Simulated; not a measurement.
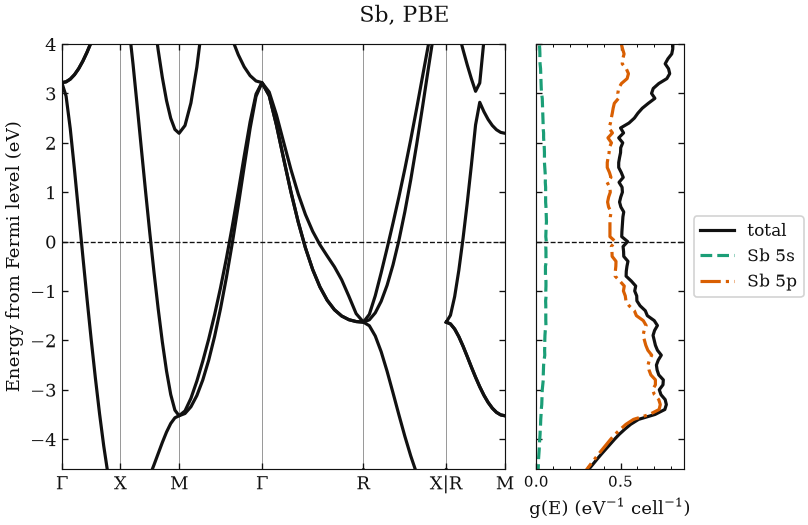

Band structure and density of states. Energies are counted from the Fermi level. The partial curves are projected on Löwdin-orthogonalised atomic shells.

The input:

```
crystal:
  lattice:
    - [3.1094508513, 0.0, 0.0]
    - [0.0, 3.1094508513, 0.0]
    - [0.0, 0.0, 3.1098398263]
  atoms:
    - { symbol: Sb, position: [0.0, 0.0, 0.5] }
basis:
  ecutwfc: 420
kpoints:
  mp_grid: { grid: [18, 18, 18] }
  band_path:
    path:
      - [[0.0, 0.0, 0.0], [0.0, 0.49997915, 0.0], [0.49997915, 0.49997915, 0.0], [0.0, 0.0, 0.0], [0.49997915, 0.49997915, 0.5000417], [0.0, 0.49997915, 0.0]]
      - [[0.49997915, 0.49997915, 0.5000417], [0.49997915, 0.49997915, 0.0]]
    npoints: 14
hamiltonian:
  xc: pbe
scf:
  occupations: { method: gaussian, width: 0.1 }
  n_extra_bands: 6
output:
  forces: true
  stress: true
  eigenvalues: true
  populations: true
  dos: { projected: true, de: 0.02, nscf_kmesh: { grid: [22, 22, 22] } }
  bader: true
  write_density: true
  write_potential: true
  elf: true
  volumetric_format: npy
```

Run as:
```bash
dft run input.yaml --threads 1 --pin off --max-ram 2048MiB --backend cpu --events-out ev --progress --plain --runs-dir out
```

**Does this material conduct, going by its bands?**

A metal: 3 bands cross the Fermi level along this path.

**What carries the states at the Fermi level?**

By projected weight, the states within 0.3 eV of the Fermi level are Sb 5p (90 %).

**What is the density of states at the Fermi level?**

The density of states at the Fermi level is about 0.52 per eV and cell (mean within 0.25 eV).

Run time: the PBE single point behind this took 15 s on one thread of Intel Xeon 6975P-C (Granite Rapids), with a peak memory of 0.58 GiB. The host was shared, so the time is rough. The program was a development build.
